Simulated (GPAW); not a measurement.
## SnO (Romarchite): changed settings of a GW run in GPAW

A base run on SnO (Romarchite), then changed inputs.

Method: LDA and many-body steps on it, plane waves, in GPAW 26.7.0.

## 1. The structure

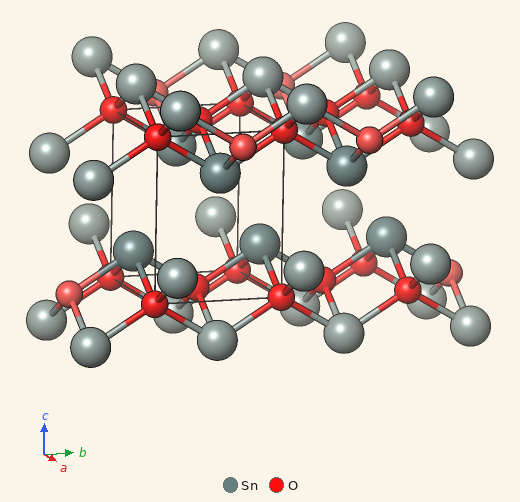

The starting structure, seen slightly off an axis (tin teal, oxygen red). 1×2×1 cells are drawn. Some periodic images of atoms are drawn too.

Structure file:

```cif
data_structure
_symmetry_space_group_name_H-M 'P 1'
_symmetry_Int_Tables_number 1
_cell_length_a 3.7986
_cell_length_b 3.7986
_cell_length_c 4.8408
_cell_angle_alpha 90.000
_cell_angle_beta 90.000
_cell_angle_gamma 90.000
_cell_volume 69.85
loop_
_atom_site_label
_atom_site_type_symbol
_atom_site_fract_x
_atom_site_fract_y
_atom_site_fract_z
_atom_site_occupancy
Sn1 Sn 0.50000 0.00000 0.23690 1
Sn2 Sn 0.00000 0.50000 0.76310 1
O3 O 0.00000 0.00000 0.00000 1
O4 O 0.50000 0.50000 0.00000 1
```

The cell and positions come from the Crystallography Open Database and are kept as given unless a step says otherwise.

## 2. Base

This step: GPAW 26.7.0; G0W0 on LDA, plane waves, PAW.

Now the one-shot GW correction: screening in the RPA, then the self-energy of the levels asked for.

Input file run.py:

```python
import json
import numpy as np
from gpaw.mpi import world
from gpaw.response.g0w0 import G0W0

gw = G0W0('full.gpw',
    filename='gw',
    kpts=[0, 10],
    bands=(18, 22),
    ecut=65,
    nbands=83,
    integrate_gamma='WS',
    ppa=True)
gw.calculate()
res = {mode: {k: v for k, v in r.items() if k != 'sigma_eskwn'}
       for mode, r in gw.all_results.items()}

if world.rank == 0:
    with open('result.json', 'w') as f:
        json.dump(res, f, default=lambda x: x.tolist())
```

On the command line:

```sh
> mpirun -n 4 gpaw python run.py
```

Numbers of over 12 decimals in the logs are rounded to 6 here.

Output:

```text
Using integrator: PointIntegrator
FrequencyGridDescriptor(from 0.000+0.000j to 0.000+27.211j eV, 2 points)
Nonperiodic BCs:  [False False False]
Using integrator: PointIntegrator
FrequencyGridDescriptor(from 0.000+0.000j to 0.000+27.211j eV, 2 points)
Nonperiodic BCs:  [False False False]
  ___  _ _ _
 |   || | | |
 | | || | | |
 |__ ||_____|
 |___|

BZ k-points: Symmetries present (total): 8

  [... matrices ...]
32 k-points: 4 x 4 x 2 Monkhorst-Pack grid + [1/8,1/8,1/4]
12 k-points in the irreducible part of the Brillouin zone
       k-points in crystal coordinates                weights
   0:     0.00000000    0.00000000    0.00000000          1/32
   1:     0.00000000    0.00000000    0.50000000          1/32
   2:     0.25000000    0.00000000    0.00000000          4/32
   3:     0.25000000    0.00000000    0.50000000          4/32
   4:     0.25000000    0.25000000    0.00000000          4/32
   5:     0.25000000    0.25000000    0.50000000          4/32
   6:     0.50000000    0.00000000    0.00000000          2/32
   7:     0.50000000    0.00000000    0.50000000          2/32
   8:     0.50000000    0.25000000    0.00000000          4/32
   9:     0.50000000    0.25000000    0.50000000          4/32
          ...
  11:     0.50000000    0.50000000    0.50000000          1/32

Distributing spins, k-points and bands (1 x 2 x 4) over 4 processes
Number of blocks: 1

Quasi particle states:
k-points (IBZ indices): [0, 10]
Band range: (18, 22)
  [... matrices ...]
Computational parameters:
Plane wave cut-off: 65 eV
Number of bands: 83
Coulomb cutoff: None
Broadening: 0.1 eV

fxc modes: GW
Kernel: RPA
Using Godby-Needs plasmon-pole approximation:
  Fitting energy: i*E0, E0 = 1.000 Hartree
Summing all q:

Calculating screened Coulomb potential
No Coulomb truncation
FrequencyGridDescriptor(from 0.000+0.000j to 0.000+27.211j eV, 2 points)
Removing empty qpoint cache files...

Calculating chi0 body with:
    Ground state adapter containing:
    Number of spins: 1
    Number of kpoints: 32
    Number of irreducible kpoints: 12
    Number of completely occupied states: 20
    Number of partially occupied states: 20
    Occupied states memory: 4.921875 M / cpu

    Linear response parametrization:
    q_c: [0.0, 0.0, 0.0]
    Number of frequency points: 2
    Planewave cutoff: 65.0
    Number of bands: 83
    Number of planewaves: 83
    Broadening (eta): 1e-06
    comm.size: 4
    kncomm.size: 4
    blockcomm.size: 1

    Memory estimate of potentially large arrays:
        chi0_wGG: 0.210236 M / cpu
Integrating chi0 body.

Symmetries of q_c:
    Direct symmetries (Uq -> q): 8
    Indirect symmetries (TUq -> q): 8
In total 16 allowed symmetries.

  [... matrices ...]
12 groups of equivalent kpoints. 62.5% reduction.

Integral kind: response function
Integrating chi0 head and wings.

Symmetries of q_c:
    Direct symmetries (Uq -> q): 8
    Indirect symmetries (TUq -> q): 8
In total 16 allowed symmetries.

  [... matrices ...]
12 groups of equivalent kpoints. 62.5% reduction.

Integral kind: response function wings

Calculating chi0 body with:
    Ground state adapter containing:
    Number of spins: 1
    Number of kpoints: 32
    Number of irreducible kpoints: 12
    Number of completely occupied states: 20
    Number of partially occupied states: 20
    Occupied states memory: 4.921875 M / cpu

    Linear response parametrization:
[... the further q-points ...]

Results:
f:      Occupation numbers
eps:     KS-eigenvalues [eV]
vxc:     KS vxc [eV]
exx:     Exact exchange [eV]
sigma:   Self-energies [eV]
dsigma:  Self-energy derivatives
Z:       Renormalization factors
qp:      QP-energies [eV]

k-point 0 (0): (0.000, 0.000, 0.000)                GW
band       f     eps     vxc     exx   sigma  dsigma       Z      qp
                                                                   GW
  18   1.000   3.244 -20.965 -25.860   5.241  -0.351   0.740   3.499
  19   1.000   6.426 -18.344 -18.856   1.365  -0.264   0.791   7.100
  20   0.000   8.505 -15.388 -10.458  -3.573  -0.229   0.814   9.609
  21   0.000  10.643 -13.523  -8.398  -3.844  -0.232   0.812  11.683

k-point 1 (10): (0.500, 0.500, 0.000)                GW
band       f     eps     vxc     exx   sigma  dsigma       Z      qp
                                                                   GW
  18   1.000   4.583 -15.619 -17.512   1.997  -0.265   0.790   4.665
  19   1.000   4.583 -15.619 -17.512   1.997  -0.265   0.790   4.665
  20   0.000   6.573 -11.698  -8.014  -3.016  -0.226   0.815   7.117
  21   0.000   6.573 -11.698  -8.014  -3.015  -0.226   0.815   7.119
```

Elapsed: 30 s, on 4 MPI ranks of Arm Neoverse V1, shared host; peak memory 1.2 GiB.

Numbers from this step:

```
G0W0 gap on the points computed              : 0.01700 eV
least direct G0W0 gap on the computed points : 2.452 eV
Z at the valence top                         : 0.7910
Z at the conduction bottom                   : 0.8155
starting gap on the mesh                     : 0.1472 eV
k of the valence top                         : 0, 0, 0
k of the conduction bottom                   : 0.5, 0.5, 0
```

The gap on the mesh goes from 0.15 eV to 0.02 eV, a correction of −0.13 eV.

## 3. Treatment of q = 0

Changes to run.py since step 2:

```diff
@@ -11,3 +11,3 @@
     nbands=83,
-    integrate_gamma='WS',
+    integrate_gamma='reciprocal',
     ppa=True)
```

On the command line:

```sh
> mpirun -n 4 gpaw python run.py
```

Output:

```text
Using integrator: PointIntegrator
FrequencyGridDescriptor(from 0.000+0.000j to 0.000+27.211j eV, 2 points)
Nonperiodic BCs:  [False False False]
Using integrator: PointIntegrator
FrequencyGridDescriptor(from 0.000+0.000j to 0.000+27.211j eV, 2 points)
Nonperiodic BCs:  [False False False]
  ___  _ _ _
 |   || | | |
 | | || | | |
 |__ ||_____|
 |___|

BZ k-points: Symmetries present (total): 8

  [... matrices ...]
32 k-points: 4 x 4 x 2 Monkhorst-Pack grid + [1/8,1/8,1/4]
12 k-points in the irreducible part of the Brillouin zone
       k-points in crystal coordinates                weights
   0:     0.00000000    0.00000000    0.00000000          1/32
   1:     0.00000000    0.00000000    0.50000000          1/32
   2:     0.25000000    0.00000000    0.00000000          4/32
[...]
9:     0.50000000    0.25000000    0.50000000          4/32
          ...
  11:     0.50000000    0.50000000    0.50000000          1/32

Distributing spins, k-points and bands (1 x 2 x 4) over 4 processes
Number of blocks: 1

Quasi particle states:
k-points (IBZ indices): [0, 10]
Band range: (18, 22)
  [... matrices ...]
Computational parameters:
Plane wave cut-off: 65 eV
Number of bands: 83
Coulomb cutoff: None
Broadening: 0.1 eV

fxc modes: GW
Kernel: RPA
Using Godby-Needs plasmon-pole approximation:
  Fitting energy: i*E0, E0 = 1.000 Hartree
Summing all q:

Calculating screened Coulomb potential
No Coulomb truncation
FrequencyGridDescriptor(from 0.000+0.000j to 0.000+27.211j eV, 2 points)
Removing empty qpoint cache files...

Calculating chi0 body with:
    Ground state adapter containing:
    Number of spins: 1
    Number of kpoints: 32
    Number of irreducible kpoints: 12
    Number of completely occupied states: 20
    Number of partially occupied states: 20
[...]
Number of frequency points: 2
    Planewave cutoff: 65.0
    Number of bands: 83
    Number of planewaves: 83
    Broadening (eta): 1e-06
    comm.size: 4
    kncomm.size: 4
    blockcomm.size: 1

    Memory estimate of potentially large arrays:
        chi0_wGG: 0.210236 M / cpu
Integrating chi0 body.

Symmetries of q_c:
    Direct symmetries (Uq -> q): 8
    Indirect symmetries (TUq -> q): 8
In total 16 allowed symmetries.

  [... matrices ...]
12 groups of equivalent kpoints. 62.5% reduction.

Integral kind: response function
Integrating chi0 head and wings.

Symmetries of q_c:
    Direct symmetries (Uq -> q): 8
    Indirect symmetries (TUq -> q): 8
In total 16 allowed symmetries.

  [... matrices ...]
12 groups of equivalent kpoints. 62.5% reduction.

Integral kind: response function wings

Calculating chi0 body with:
    Ground state adapter containing:
    Number of spins: 1
    Number of kpoints: 32
    Number of irreducible kpoints: 12
    Number of completely occupied states: 20
    Number of partially occupied states: 20
    Occupied states memory: 4.921875 M / cpu

    Linear response parametrization:
[... the further q-points ...]

Results:
f:      Occupation numbers
eps:     KS-eigenvalues [eV]
vxc:     KS vxc [eV]
exx:     Exact exchange [eV]
sigma:   Self-energies [eV]
dsigma:  Self-energy derivatives
Z:       Renormalization factors
qp:      QP-energies [eV]

k-point 0 (0): (0.000, 0.000, 0.000)                GW
band       f     eps     vxc     exx   sigma  dsigma       Z      qp
                                                                   GW
  18   1.000   3.244 -20.965 -25.860   5.127  -0.345   0.744   3.416
  19   1.000   6.426 -18.344 -18.856   1.349  -0.259   0.794   7.091
  20   0.000   8.505 -15.388 -10.458  -3.514  -0.224   0.817   9.661
[...]
k-point 1 (10): (0.500, 0.500, 0.000)                GW
band       f     eps     vxc     exx   sigma  dsigma       Z      qp
                                                                   GW
[...]
20   0.000   6.573 -11.698  -8.014  -2.959  -0.221   0.819   7.166
  21   0.000   6.573 -11.698  -8.014  -2.958  -0.221   0.819   7.168
```

Run time: 29 s. Hardware: 4 MPI ranks; peak memory 1.5 GiB.

Numbers from this step:

* G0W0 gap on the points computed: 0.07582 eV
* least direct G0W0 gap on the computed points: 2.550 eV
* Z at the valence top: 0.7944
* Z at the conduction bottom: 0.8188
* starting gap on the mesh: 0.1472 eV
* k of the valence top: 0, 0, 0
* k of the conduction bottom: 0.5, 0.5, 0

Against G0W0 in GPAW (4×4×2 mesh, 83 bands, screening to 65 eV, Godby-Needs plasmon pole), the gap moves by +0.059 eV.

## 4. Low response cutoff

Changes to run.py since step 3:

```diff
@@ -9,5 +9,5 @@
     bands=(18, 22),
-    ecut=65,
+    ecut=20,
     nbands=83,
-    integrate_gamma='reciprocal',
+    integrate_gamma='WS',
     ppa=True)
```

On the command line:

```sh
> mpirun -n 4 gpaw python run.py
```

Output:

```text
Using integrator: PointIntegrator
FrequencyGridDescriptor(from 0.000+0.000j to 0.000+27.211j eV, 2 points)
Nonperiodic BCs:  [False False False]
Using integrator: PointIntegrator
FrequencyGridDescriptor(from 0.000+0.000j to 0.000+27.211j eV, 2 points)
Nonperiodic BCs:  [False False False]
  ___  _ _ _
 |   || | | |
 | | || | | |
 |__ ||_____|
 |___|

BZ k-points: Symmetries present (total): 8

  [... matrices ...]
32 k-points: 4 x 4 x 2 Monkhorst-Pack grid + [1/8,1/8,1/4]
12 k-points in the irreducible part of the Brillouin zone
       k-points in crystal coordinates                weights
   0:     0.00000000    0.00000000    0.00000000          1/32
   1:     0.00000000    0.00000000    0.50000000          1/32
   2:     0.25000000    0.00000000    0.00000000          4/32
[...]
9:     0.50000000    0.25000000    0.50000000          4/32
          ...
  11:     0.50000000    0.50000000    0.50000000          1/32

Distributing spins, k-points and bands (1 x 2 x 4) over 4 processes
Number of blocks: 1

Quasi particle states:
k-points (IBZ indices): [0, 10]
Band range: (18, 22)
  [... matrices ...]
Computational parameters:
Plane wave cut-off: 20 eV
Number of bands: 83
Coulomb cutoff: None
Broadening: 0.1 eV

fxc modes: GW
Kernel: RPA
Using Godby-Needs plasmon-pole approximation:
  Fitting energy: i*E0, E0 = 1.000 Hartree
Summing all q:

Calculating screened Coulomb potential
No Coulomb truncation
FrequencyGridDescriptor(from 0.000+0.000j to 0.000+27.211j eV, 2 points)
Removing empty qpoint cache files...

Calculating chi0 body with:
    Ground state adapter containing:
    Number of spins: 1
    Number of kpoints: 32
    Number of irreducible kpoints: 12
    Number of completely occupied states: 20
    Number of partially occupied states: 20
[...]
Number of frequency points: 2
    Planewave cutoff: 20.0
    Number of bands: 83
    Number of planewaves: 15
    Broadening (eta): 1e-06
    comm.size: 4
    kncomm.size: 4
    blockcomm.size: 1

    Memory estimate of potentially large arrays:
        chi0_wGG: 0.00686646 M / cpu
Integrating chi0 body.

Symmetries of q_c:
    Direct symmetries (Uq -> q): 8
    Indirect symmetries (TUq -> q): 8
In total 16 allowed symmetries.

  [... matrices ...]
12 groups of equivalent kpoints. 62.5% reduction.

Integral kind: response function
Integrating chi0 head and wings.

Symmetries of q_c:
    Direct symmetries (Uq -> q): 8
    Indirect symmetries (TUq -> q): 8
In total 16 allowed symmetries.

  [... matrices ...]
12 groups of equivalent kpoints. 62.5% reduction.

Integral kind: response function wings

Calculating chi0 body with:
    Ground state adapter containing:
    Number of spins: 1
    Number of kpoints: 32
    Number of irreducible kpoints: 12
    Number of completely occupied states: 20
    Number of partially occupied states: 20
    Occupied states memory: 4.921875 M / cpu

    Linear response parametrization:
[... the further q-points ...]

Results:
f:      Occupation numbers
eps:     KS-eigenvalues [eV]
vxc:     KS vxc [eV]
exx:     Exact exchange [eV]
sigma:   Self-energies [eV]
dsigma:  Self-energy derivatives
Z:       Renormalization factors
qp:      QP-energies [eV]

k-point 0 (0): (0.000, 0.000, 0.000)                GW
band       f     eps     vxc     exx   sigma  dsigma       Z      qp
                                                                   GW
  18   1.000   3.244 -20.965 -25.860   4.544  -0.277   0.783   2.969
  19   1.000   6.426 -18.344 -18.856   1.283  -0.230   0.813   7.053
  20   0.000   8.505 -15.388 -10.458  -3.512  -0.217   0.822   9.671
[...]
k-point 1 (10): (0.500, 0.500, 0.000)                GW
band       f     eps     vxc     exx   sigma  dsigma       Z      qp
                                                                   GW
[...]
20   0.000   6.573 -11.698  -8.014  -2.964  -0.219   0.820   7.163
  21   0.000   6.573 -11.698  -8.014  -2.964  -0.219   0.820   7.164
```

It took 28 s on 4 MPI ranks; peak memory 1.2 GiB.

Numbers from this step:

| Quantity | Value |
| --- | --- |
| G0W0 gap on the points computed | 0.1107 eV |
| least direct G0W0 gap on the computed points | 2.352 eV |
| Z at the valence top | 0.8128 |
| Z at the conduction bottom | 0.8204 |
| starting gap on the mesh | 0.1472 eV |
| k of the valence top | 0, 0, 0 |
| k of the conduction bottom | 0.5, 0.5, 0 |

## 5. Fewer bands

Changes to run.py since step 4:

```diff
@@ -9,4 +9,4 @@
     bands=(18, 22),
-    ecut=20,
-    nbands=83,
+    ecut=65,
+    nbands=40,
     integrate_gamma='WS',
```

On the command line:

```sh
> mpirun -n 4 gpaw python run.py
```

Output:

```text
Using integrator: PointIntegrator
FrequencyGridDescriptor(from 0.000+0.000j to 0.000+27.211j eV, 2 points)
Nonperiodic BCs:  [False False False]
Using integrator: PointIntegrator
FrequencyGridDescriptor(from 0.000+0.000j to 0.000+27.211j eV, 2 points)
Nonperiodic BCs:  [False False False]
  ___  _ _ _
 |   || | | |
 | | || | | |
 |__ ||_____|
 |___|

BZ k-points: Symmetries present (total): 8

  [... matrices ...]
32 k-points: 4 x 4 x 2 Monkhorst-Pack grid + [1/8,1/8,1/4]
12 k-points in the irreducible part of the Brillouin zone
       k-points in crystal coordinates                weights
   0:     0.00000000    0.00000000    0.00000000          1/32
   1:     0.00000000    0.00000000    0.50000000          1/32
   2:     0.25000000    0.00000000    0.00000000          4/32
[...]
9:     0.50000000    0.25000000    0.50000000          4/32
          ...
  11:     0.50000000    0.50000000    0.50000000          1/32

Distributing spins, k-points and bands (1 x 2 x 4) over 4 processes
Number of blocks: 1

Quasi particle states:
k-points (IBZ indices): [0, 10]
Band range: (18, 22)
  [... matrices ...]
Computational parameters:
Plane wave cut-off: 65 eV
Number of bands: 40
Coulomb cutoff: None
Broadening: 0.1 eV

fxc modes: GW
Kernel: RPA
Using Godby-Needs plasmon-pole approximation:
  Fitting energy: i*E0, E0 = 1.000 Hartree
Summing all q:

Calculating screened Coulomb potential
No Coulomb truncation
FrequencyGridDescriptor(from 0.000+0.000j to 0.000+27.211j eV, 2 points)
Removing empty qpoint cache files...

Calculating chi0 body with:
    Ground state adapter containing:
    Number of spins: 1
    Number of kpoints: 32
    Number of irreducible kpoints: 12
    Number of completely occupied states: 20
    Number of partially occupied states: 20
[...]
Number of frequency points: 2
    Planewave cutoff: 65.0
    Number of bands: 40
    Number of planewaves: 83
    Broadening (eta): 1e-06
    comm.size: 4
    kncomm.size: 4
    blockcomm.size: 1

    Memory estimate of potentially large arrays:
        chi0_wGG: 0.210236 M / cpu
Integrating chi0 body.

Symmetries of q_c:
    Direct symmetries (Uq -> q): 8
    Indirect symmetries (TUq -> q): 8
In total 16 allowed symmetries.

  [... matrices ...]
12 groups of equivalent kpoints. 62.5% reduction.

Integral kind: response function
Integrating chi0 head and wings.

Symmetries of q_c:
    Direct symmetries (Uq -> q): 8
    Indirect symmetries (TUq -> q): 8
In total 16 allowed symmetries.

  [... matrices ...]
12 groups of equivalent kpoints. 62.5% reduction.

Integral kind: response function wings

Calculating chi0 body with:
    Ground state adapter containing:
    Number of spins: 1
    Number of kpoints: 32
    Number of irreducible kpoints: 12
    Number of completely occupied states: 20
    Number of partially occupied states: 20
    Occupied states memory: 4.921875 M / cpu

    Linear response parametrization:
[... the further q-points ...]

Results:
f:      Occupation numbers
eps:     KS-eigenvalues [eV]
vxc:     KS vxc [eV]
exx:     Exact exchange [eV]
sigma:   Self-energies [eV]
dsigma:  Self-energy derivatives
Z:       Renormalization factors
qp:      QP-energies [eV]

k-point 0 (0): (0.000, 0.000, 0.000)                GW
band       f     eps     vxc     exx   sigma  dsigma       Z      qp
                                                                   GW
  18   1.000   3.244 -20.965 -25.860   5.539  -0.365   0.732   3.716
  19   1.000   6.426 -18.344 -18.856   1.871  -0.270   0.788   7.496
  20   0.000   8.505 -15.388 -10.458  -2.890  -0.227   0.815  10.167
[...]
k-point 1 (10): (0.500, 0.500, 0.000)                GW
band       f     eps     vxc     exx   sigma  dsigma       Z      qp
                                                                   GW
[...]
20   0.000   6.573 -11.698  -8.014  -2.486  -0.228   0.814   7.549
  21   0.000   6.573 -11.698  -8.014  -2.486  -0.228   0.814   7.549
```

The job ended after 15 s (4 MPI ranks; peak memory 1.3 GiB).

Numbers from this step:

- G0W0 gap on the points computed: 0.05227 eV
- least direct G0W0 gap on the computed points: 2.488 eV
- Z at the valence top: 0.7877
- Z at the conduction bottom: 0.8144
- starting gap on the mesh: 0.1472 eV
- k of the valence top: 0, 0, 0
- k of the conduction bottom: 0.5, 0.5, 0

(Continued in part 2 of 2.)

[Paths, hosts, dates, memory and timing lines, banners, echoed tables and standing remarks are left out of the program output.]

[Logs are printed without paths, hosts, clocks, repeated set-up lines and the standing remarks that a program may print on its own settings, such as how far it seeks lower states.]

[Runs of the session that timed out or met a known fault of the program may be left out.]

[Hosts, paths, dates, database ids (printed as entryN), source tags and the programs' standing remarks are cut or masked in the printed files.]
